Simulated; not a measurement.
# BaO (Fm-3m): phonons and vibrational spectra, part 2 of 3

Task: relax BaO (Fm-3m), then find its harmonic phonons.

DFT LDA, scalar-relativistic, plane waves, PAW.

So far. Step 3 (Relaxing to small forces for the phonons): The forces vanish by symmetry and the pressure is -0.006 GPa, within the tolerances set. The cell now holds 20.06 Å³/atom. The relaxed cell has a = 5.434 Å (conventional setting).

The database entry behind the starting cell differs from later determinations by our own check (about 0.7 % short), so it need not match the best structure at ambient conditions.

## 4. Modes at Γ

The zone centre comes first: it holds the modes that light can see, as far as symmetry allows. The response to a homogeneous field gives the Born charges and the dielectric tensor.

The input, input.yaml:

```yaml
crystal:
  lattice:
    - [0.0, 2.7170090071, 2.7170090071]
    - [2.7170090071, 0.0, 2.7170090071]
    - [2.7170090071, 2.7170090071, 0.0]
  atoms:
    - { symbol: Ba, position: [0.0, 0.0, 0.0] }
    - { symbol: O, position: [0.5, 0.5, 0.5] }
kpoints:
  mp_grid: { grid: [8, 8, 8] }
hamiltonian:
  xc: lda
scf:
  occupations: { method: fixed }
output:
  eigenvalues: true
phonons:
  method: dfpt
  dielectric: true
  rigid_motions: translations
```

Command:

```bash
> dft run input.yaml --threads 4 --pin off --max-ram 7168MiB --backend cpu --events-out ev --progress --plain --runs-dir out
```

Numbers of over 12 decimals in the logs are rounded to 6 here.

Log:

```text
[...]
Crystal: 2 atoms, lattice volume = 40.115 Å³
Basis set: ecut = 420 eV, 749 PW (Γ), exchange–correlation on 54×54×54 points (8 copies of the dense FFT grid, shifted against one another)
Bands: 12, of which v1, the nominal top of the filled ones, is band 8 counted from 1 (7 counted from 0)
Symmetry: 48 space group operations
k-points: 59 of 512 (irreducible under 8 space group operations, time reversal used)
[...]
SCF iter   1: F=—  HF=-6337.621844 eV  |F-HF|=—  |Δ(HF+E_count)|=         —  Δρ=1.44e-2  dr2=9.01e-2  ethr=1.77e-3  ⟨swp⟩=4.7  Hψ=4194  notcnv=0  defer=104
[...]
SCF iter   8: F=-6337.601580 eV  HF=-6337.601580 eV  |F-HF|=9.09e-13  |Δ(HF+E_count)|=  5.82e-11  Δρ=7.38e-8  dr2=2.21e-12  ethr=1.00e-12  ⟨swp⟩=6.0  Hψ=2980  notcnv=0
SCF 1 converged in 8 iterations: F = -6337.601580 eV  dr2 = 2.21e-12
[...]
DFPT response loops at Γ: preconditioner auto → none (the input reference at scf.mixing.eps_inf says where Resta's filter doesn't serve); β = 0.50; Broyden in place of MSR1
SCF converged after 8 iterations
Free energy (F): -6337.601580 eV
[...]
Internal energy: -6337.601580 eV  (E = F + TS)
E sigma→0 (E₀):  -6337.601580 eV
Fermi energy:    9.014997 eV
[...]
--- Band table (eV; the first three rows and the last of 59) ---
  k-point 0: bands = [... 4 lower, -1.0844, 8.3717, 8.3717, 8.3717, 12.6120, 13.6469, 13.6469, 13.6469]
  k-point 1: bands = [... 4 lower, -1.1050, 8.0343, 8.1710, 8.1710, 13.2287, 13.4451, 13.9282, 13.9282]
  k-point 2: bands = [... 4 lower, -1.1536, 7.4052, 7.7427, 7.7427, 13.2379, 14.7045, 14.7045, 14.8917]
  k-point 58: bands = [... 4 lower, -1.1424, 7.3782, 8.7447, 8.7447, 13.3937, 13.3937, 16.1633, 18.4343]
--- Phonons (Γ-DFPT): 2 representative perturbations + reference, on 59 of 512 k-points (Σ response iterations 6) ---
  k mesh reduced under 8 symmetry operations, with k and −k counted as one. Each operation leaves every solved perturbation unchanged. A smaller set is not considered because the run solves the response to a homogeneous field
  ASR residual: 7.998e-5 → 0.000e0 eV/Å²; symmetrization residual: 7.092e-7 eV/Å²
  ASR residual per site (eV/Å²): 3.37e-6 8.00e-5
  Γ frequencies (cm⁻¹): 0.00 0.00 0.00 85.94 85.94 85.94
  ε∞ (high-frequency dielectric tensor):
        4.280923    -0.000000    -0.000000
        0.000000     4.280923    -0.000000
        0.000000    -0.000000     4.280923
  ε⁰ (static dielectric tensor: ions relaxed, cell fixed):
       95.039032    -0.000000    -0.000000
       -0.000000    95.039032    -0.000000
       -0.000000    -0.000000    95.039032
  ε⁰ − ε∞ (ionic part):
       90.758108    -0.000000    -0.000000
       -0.000000    90.758108     0.000000
       -0.000000     0.000000    90.758108
  softest optical mode at Γ: 85.94 cm⁻¹; the repairs (sum rule, projections) moved no ω² at Γ by more than (1.20 cm⁻¹)²
  Born effective charges Z* (e; rows j = field, columns β = displacement):
    site 0:
         2.79817    0.00000   -0.00000
        -0.00000    2.79817    0.00000
         0.00000   -0.00000    2.79817
    site 1:
        -2.79817   -0.00000    0.00000
         0.00000   -2.79817   -0.00000
         0.00000    0.00000   -2.79817
  Z* charge neutrality: 2.591e-5 e pre-enforcement
  k-mesh period / interband length: 30.7 Å / 1.47 Å = 20.91 at k = (0.0000, 0.0000, 0.0000), direct gap 4.240 eV — 14 or more, which is no proof of convergence
  optical modes at Γ without the LO–TO term, one row a degenerate level:
      ω (cm⁻¹)  modes    IR ((D/Å)²/amu)
         85.94      3            37.8181
  optical modes at Γ + LO–TO along q̂ = [1.0000, 0.0000, 0.0000]:
      ω (cm⁻¹)  modes    IR ((D/Å)²/amu)
         85.94      2            25.2121
        404.91      1            12.6060
  optical modes at Γ + LO–TO along q̂ = [0.0000, 1.0000, 0.0000]:
      ω (cm⁻¹)  modes    IR ((D/Å)²/amu)
         85.94      2            25.2121
        404.91      1            12.6060
  optical modes at Γ + LO–TO along q̂ = [0.0000, 0.0000, 1.0000]:
      ω (cm⁻¹)  modes    IR ((D/Å)²/amu)
         85.94      2            25.2121
        404.91      1            12.6060
```

Wall time 4.6 s (4 threads of Arm Neoverse V1, shared host); peak memory 0.3 GiB; 17 s of CPU time.

Numbers from this step:

| Item | Value |
| --- | --- |
| sum-rule residual before enforcement | 8.00e-5 eV/Å² |
| miss of the charge sum rule | 2.59e-5 e |
| point group | m-3m |
| highest optical mode at the zone centre (no LO-TO term) | 85.94 cm⁻¹ |
| lowest optical zone-centre mode | 85.94 cm⁻¹ |
| mean high-frequency dielectric constant | 4.281 |
| largest Born charge (third of the trace) | 2.798 e |
| mean static dielectric constant | 95.04 |
| top of the zone-centre spectrum with the field | 404.9 cm⁻¹ |

Without the LO-TO term. Patterns of degenerate modes are one choice out of their space. The modes at Γ (shares of kinetic energy by element, %):

```
mode  frequency (cm⁻¹)  symmetry  Ba %  O %
   1               0.0  acoustic    90   10
   2               0.0  acoustic    90   10
   3               0.0  acoustic    90   10
   4              85.9       T1u    10   90
   5              85.9       T1u    10   90
   6              85.9       T1u    10   90
```

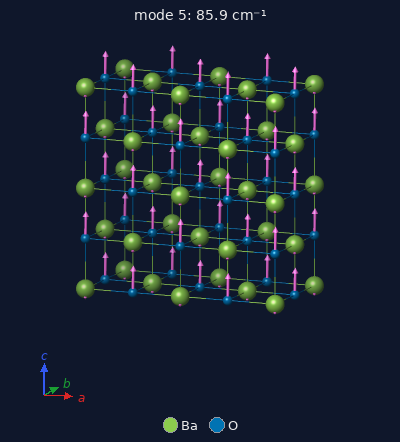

Displacement patterns of mode 5 at Γ; arrows are exaggerated. 2×1×2 conventional cells are drawn. Some periodic images of atoms are drawn too.

Optical modes at the zone centre, without and with the macroscopic field of the longitudinal modes; each column is sorted by frequency, so a row need not hold one and the same mode. Modes with and without the field, by row:

```
rank among optical modes  no field (cm⁻¹)  q along (1, 0, 0) (cm⁻¹)
                       1             85.9                      85.9
                       2             85.9                      85.9
                       3             85.9                     404.9
```

Born charge (rows field, columns displacement) (e), principal values of the symmetric part by kind of site:

```
atom  atoms with these values    low  middle   high   mean
 Ba1                        1   2.80    2.80   2.80   2.80
  O2                        1  -2.80   -2.80  -2.80  -2.80
```

In full for O2:

```
-2.80  0.00  0.00
 0.00 -2.80  0.00
 0.00  0.00 -2.80
```

High-frequency dielectric tensor:

```
4.28 0.00 0.00
0.00 4.28 0.00
0.00 0.00 4.28
```

Static dielectric tensor (ions relaxed, fixed cell):

```
95.04  0.00  0.00
 0.00 95.04  0.00
 0.00  0.00 95.04
```

Transverse modes. Infrared lines, with heights relative to the strongest:

```
position (cm⁻¹)  label  relative intensity
             86    T1u                 100
```

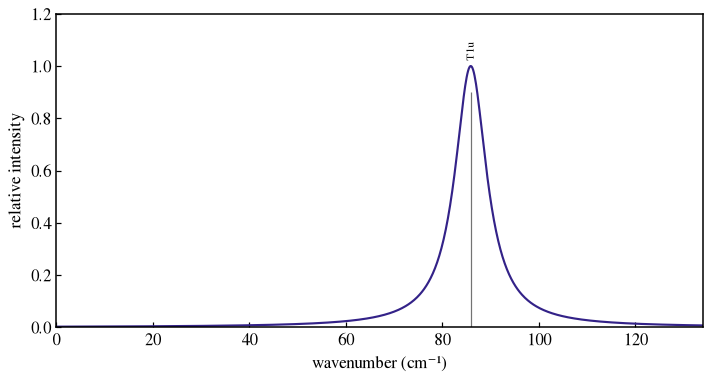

The infrared spectrum, broadened with Lorentzians of width 8 cm⁻¹; bars mark the lines.

Before it was imposed, the acoustic sum rule was missed by 8.0e-5 eV/Å² and the charge sum rule by 2.6e-5 e. Small misses are needed for a sound result but don't prove that mesh and cutoff are converged. The lowest optical mode is real, 85.9 cm⁻¹.

## 5. Phonons on a q mesh

Stability and thermal properties need the whole zone. Linear response on a 4×4×4 q mesh gives force constants as far as a supercell of that size would, and the tensors from the zone-centre run are typed in so that the long-range dipole term is interpolated apart.

input.yaml, the sections that differ from step 4:

```yaml
phonons:
  method: dfpt
  qmesh: [4, 4, 4]
  temperatures: { t_max: 1000, t_step: 50 }
  qpath:
    path:
      - [[0.0, 0.0, 0.0], [0.5, 0.0, 0.5], [0.625, 0.25, 0.625]]
      - [[0.375, 0.375, 0.75], [0.0, 0.0, 0.0], [0.5, 0.5, 0.5], [0.5, 0.25, 0.75], [0.5, 0.0, 0.5]]
    npoints: 10
  non_analytic_term:
    high_frequency_dielectric_tensor: [[4.2809, 0.0, 0.0], [0.0, 4.2809, 0.0], [0.0, 0.0, 4.2809]]
    born_effective_charges:
      - { species: Ba, tensor: [[2.7982, 0.0, 0.0], [0.0, 2.7982, 0.0], [0.0, 0.0, 2.7982]] }
      - { species: O, tensor: [[-2.7982, 0.0, 0.0], [0.0, -2.7982, 0.0], [0.0, 0.0, -2.7982]] }
    source: "zone-centre run at this cell"
# crystal, kpoints, hamiltonian, scf, output: as in step 4
```

Log:

```text
[...]
Crystal: 2 atoms, lattice volume = 40.115 Å³
Basis set: ecut = 420 eV, 749 PW (Γ), exchange–correlation on 54×54×54 points (8 copies of the dense FFT grid, shifted against one another)
Bands: 12, of which v1, the nominal top of the filled ones, is band 8 counted from 1 (7 counted from 0)
Symmetry: 48 space group operations
k-points: 29 of 512
[...]
SCF iter   1: F=—  HF=-6337.621841 eV  |F-HF|=—  |Δ(HF+E_count)|=         —  Δρ=1.45e-2  dr2=9.06e-2  ethr=1.77e-3  ⟨swp⟩=4.8  Hψ=2065  notcnv=0  defer=48
[...]
SCF iter   9: F=-6337.601580 eV  HF=-6337.601580 eV  |F-HF|=0.00e0  |Δ(HF+E_count)|=  1.82e-12  Δρ=1.90e-8  dr2=1.40e-13  ethr=1.00e-12  ⟨swp⟩=8.6  Hψ=2643  notcnv=0
SCF 1 converged in 9 iterations: F = -6337.601580 eV  dr2 = 1.40e-13
[...]
NSCF: frozen V_eff on 29 k-points
[...]
DFPT response loops at q = (0, 0, 0) (fractional): preconditioner auto → none (the input reference at scf.mixing.eps_inf says where Resta's filter doesn't serve); β = 0.50; Broyden in place of MSR1
[...]
SCF converged after 9 iterations
Free energy (F): -6337.601580 eV
[...]
Internal energy: -6337.601580 eV  (E = F + TS)
E sigma→0 (E₀):  -6337.601580 eV
Fermi energy:    9.014996 eV
[...]
--- Band table (eV; the first three rows and the last of 29) ---
  k-point 0: bands = [... 4 lower, -1.0844, 8.3717, 8.3717, 8.3717, 12.6120, 13.6469, 13.6469, 13.6469]
  k-point 1: bands = [... 4 lower, -1.1050, 8.0343, 8.1710, 8.1710, 13.2287, 13.4451, 13.9282, 13.9282]
  k-point 2: bands = [... 4 lower, -1.1536, 7.4052, 7.7427, 7.7427, 13.2379, 14.7045, 14.7045, 14.8917]
  k-point 28: bands = [... 4 lower, -1.1424, 7.3782, 8.7447, 8.7447, 13.3937, 13.3937, 16.1633, 18.4343]
--- Phonons (Γ-DFPT): 2 representative perturbations + reference (Σ response iterations 6) ---
  ASR residual: 2.237e-5 → 0.000e0 eV/Å²; symmetrization residual: 5.087e-7 eV/Å²
  ASR residual per site (eV/Å²): 5.64e-7 2.24e-5
  Γ frequencies (cm⁻¹): 0.00 0.00 0.00 85.94 85.94 85.94
--- Phonons (arbitrary-q DFPT): 8 irreducible q on the 4×4×4 mesh ---
  q = [0.0000, 0.0000, 0.0000] (star 1, of the zone-centre solve; hermiticity 2.61e-6, symmetrization 2.17e-12): 0.00 0.00 0.00 85.94 85.94 85.94
  q = [0.0000, 0.0000, 0.2500] (star 8, 2 solved perturbations on 288 of 512 k-point pairs; hermiticity 1.42e-7, symmetrization 2.07e-13): 47.03 47.03 111.49 170.61 170.61 398.46
[...]
q = [0.0000, 0.2500, 0.2500] (star 6, 4 solved perturbations in 528 linear systems a pass and spin channel, the states on 164 of 512 k-point pairs; hermiticity 9.09e-8, symmetrization 8.18e-14): 58.31 58.31 114.76 129.16 129.16 337.85
[...]
sum rule: each row above includes the acoustic sum rule's correction from the zone centre's row sums; it moved no ω² by more than (0.62 cm⁻¹)²
  mesh force constants: q→R imaginary residual 9.25e-19; ASR residual 2.237e-5 → 0.000e0 eV/Å²; symmetrization residual 2.665e-15 eV/Å²
  interpolated dispersion: 63 rows × 6 modes
  density of states and harmonic sums: on the 20×20×20 q-mesh, interpolated from the force constants of a 4×4×4 supercell (with the dipole–dipole term of supplied tensors)
  largest difference from the sums on the solved wave vectors: F 8.32e-3 eV, S 1.24e-5 and C_V 3.97e-6 eV/K
  zero-point energy: 0.058811 eV/cell   skipped modes (ω ≤ 0): 3   left out of the sums: 6.25e-5 of the cell's modes: C_V's classical limit lies that fraction below 3 k_B per atom; for a crystal, a wire or a layer, F and S can be off by more, and a phonons.interpolated_qmesh denser along its periods is the remedy for the sampling
```

Elapsed: 62 s, on 4 threads; peak memory 0.81 GiB.

Numbers from this step:

```
sum-rule residual before enforcement                    : 2.24e-5 eV/Å²
lowest frequency on the path                            : 0 cm⁻¹
highest frequency on the path or at a solved wavevector : 404.9 cm⁻¹
mean frequency                                          : 158.1 cm⁻¹
Debye temperature (second moment)                       : 337 K
logarithmic mean frequency                              : 135.6 cm⁻¹
lowest mode on the q mesh (acoustic modes at Γ apart)   : 47.03 cm⁻¹
zero-point energy per atom                              : 29.41 meV
heat capacity at 300 K                                  : 23.49 J/(mol atoms K)
vibrational entropy at 300 K                            : 36.42 J/(mol atoms K)
```

Frequencies (cm⁻¹) solved at each irreducible wavevector; negative means imaginary. Frequencies by wavevector, by row:

```
q in reciprocal lattice units  star  mode 1  mode 2  mode 3  mode 4  mode 5  mode 6
                        0 0 0     1       0       0       0    85.9    85.9    85.9
                     0 0 0.25     8      47      47   111.5   170.6   170.6   398.5
                     0 0 -0.5     4    61.9    61.9   162.5   221.6   221.6   389.5
                  0 0.25 0.25     6    58.3    58.3   114.8   129.2   129.2   337.9
                  0 0.25 -0.5    24    73.8    93.1   138.5   176.9   187.1   304.2
                 0 0.25 -0.25    12    61.7    92.5   135.4   163.7   207.5   353.8
                  0 -0.5 -0.5     3    72.2    72.2     118     118   131.6   155.1
              0.25 -0.5 -0.25     6    98.4   115.4   115.4   154.9   154.9   263.9
```

Interpolated from a 4×4×4 q mesh, with the LO-TO term (at Γ the limit along the path; where Γ stands inside the path, tables give the limit on arrival). Phonon branches along the path, in cm⁻¹:

```
    point  branch 1  branch 2  branch 3  branch 4  branch 5  branch 6
        Γ         0         0         0        86        86       405
        X        72        72       118       118       132       155
        U        78       116       125       166       168       259
jump to K        78       116       125       166       168       259
        Γ         0         0         0        86        86       405
        L        62        62       162       222       222       390
        W        98       115       115       155       155       264
        X        72        72       118       118       132       155
```

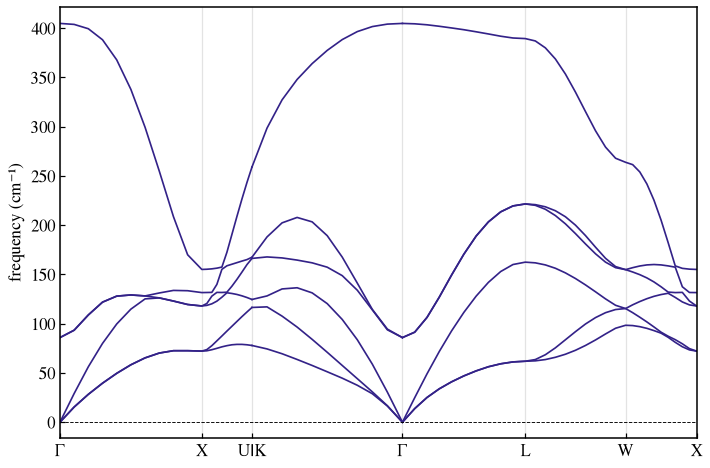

Phonon branches along the path.

The phonon density of states has structure finer than the step of the table below, so its rows give means over 25 cm⁻¹, whole bins alone (the curve runs from 2.5 to 408 cm⁻¹). Peaks (cm⁻¹: height): 77.5: 0.0515, 132.5: 0.0623.

Tetrahedra on a 20×20×20 mesh, mean over bins of 5 cm-1. Interpolated from a 4×4×4 q mesh. The phonon density of states by wavenumber; means over each step:

```
wavenumber (cm⁻¹)  phonon density of states (1/cm⁻¹/cell)
               25                                 0.00205
               50                                  0.0173
               75                                  0.0432
              100                                  0.0212
              125                                  0.0316
              150                                  0.0328
              175                                  0.0284
              200                                  0.0215
              225                                 0.00517
              250                                 0.00251
              275                                 0.00424
              300                                 0.00500
              325                                 0.00589
              350                                 0.00699
              375                                 0.00827
```

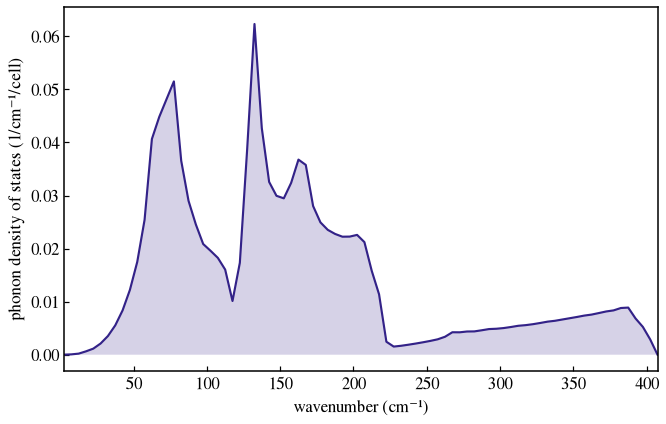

Phonon density of states against wavenumber.

The partial phonon density of states has structure finer than the step of the table below, so its rows give means over 20 cm⁻¹, whole bins alone (the curve runs from -10 to 427 cm⁻¹). Peaks (cm⁻¹: height): Ba 75.1: 0.0478, 132.8: 0.0432; O 165.7: 0.0354, 366.2: 0.00879.

Phonopy on the run's constants, 19x19x19 mesh, Gaussian sigma 3.1 cm-1. Interpolated from a 4×4×4 q mesh. Partial phonon density of states against wavenumber; means over each step; values in 1/cm⁻¹/cell:

```
wavenumber (cm⁻¹)       Ba        O
                0   3.6e-5   2.7e-6
               20  0.00110   6.0e-5
               40  0.00757   1.5e-4
               60   0.0316   3.6e-4
               80   0.0395  0.00101
              100   0.0198  0.00111
              120   0.0178  0.00474
              140   0.0260   0.0140
              160  0.00492   0.0286
              180   1.8e-4   0.0244
              200   7.8e-5   0.0218
              220   3.8e-5  0.00832
              240   4.5e-5  0.00215
              260   5.0e-5  0.00318
              280   5.7e-5  0.00417
              300   7.2e-5  0.00487
              320   9.6e-5  0.00566
              340   1.4e-4  0.00634
              360   2.1e-4  0.00725
              380   3.2e-4  0.00795
              400   2.9e-4  0.00382
```

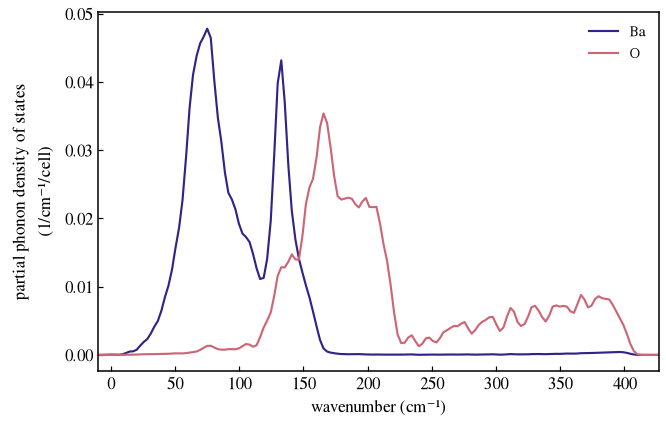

Partial phonon density of states against wavenumber.

Second derivatives of the energy by pair, one row for each kind of neighbour of each atom listed. Each entry sums the pair over the periodic images of the supercell that the q mesh stands for, and in a polar crystal it holds the long-range dipole part too. Force constants by pair, by row:

```
atom  neighbour  distance (Å)  third of the trace (eV/Å²)  along the pair's line (eV/Å²)
 Ba1     itself             0                       5.444                              –
 Ba1          O         2.717                     -0.4462                        -0.2939
 Ba1         Ba         3.842                     -0.2127                         -1.589
 Ba1          O         4.706                      0.0052                         0.4257
 Ba1         Ba         5.434                     -0.0942                        -0.4949
 Ba1          O         6.075                      0.0471                         0.2981
 Ba1         Ba         6.655                     -0.0402                        -0.2067
  O2     itself             0                       3.201                              –
  O2         Ba         2.717                     -0.4462                        -0.2939
  O2          O         3.842                      0.0666                        -0.6144
  O2         Ba         4.706                      0.0052                         0.4257
  O2          O         5.434                     -0.3367                        -0.9493
  O2         Ba         6.075                      0.0471                         0.2981
  O2          O         6.655                     -0.0212                        -0.1498
```

Harmonic thermodynamic functions per atom, from the density of states. Interpolated from a 4×4×4 q mesh. Thermodynamic functions, by row:

```
T (K)  F_vib (meV/atom)  S (J/mol-atom/K)  C_V (J/mol-atom/K)
    0             29.41                 0                   0
   50             28.66             4.673               8.824
  100             23.91             13.57               16.69
  200               2.3             27.18               21.97
  300            -30.93             36.42               23.49
  400            -72.39             43.28                24.1
  500            -120.1             48.69               24.39
  600              -173             53.15               24.56
  700            -230.1             56.95               24.66
  800            -290.9             60.24               24.72
  900            -354.8             63.16               24.77
 1000            -421.7             65.77                24.8
```

Harmonic mean-square displacement, third of the trace. Interpolated from a 4×4×4 q mesh. Mean square displacements, by row:

```
T (K)  Ba1 U_eq (Å²)  O2 U_eq (Å²)
    0        0.00149       0.00545
  100        0.00326       0.00672
  300        0.00903       0.01446
  600        0.01792       0.02769
```

Symmetry leaves 8 wavevectors to solve. The lowest mode among them, the acoustic zeros apart, lies at q = (0, 0, 0.25) and is real, 47.0 cm⁻¹.

(Part 2 of 3 ends here.)

[Logs are printed without paths, hosts, clocks, repeated set-up lines and the standing remarks that a program may print on its own settings, such as how far it seeks lower states.]

[Hosts, paths, dates, database ids (printed as entryN), source tags and the programs' standing remarks are cut or masked in the printed files.]
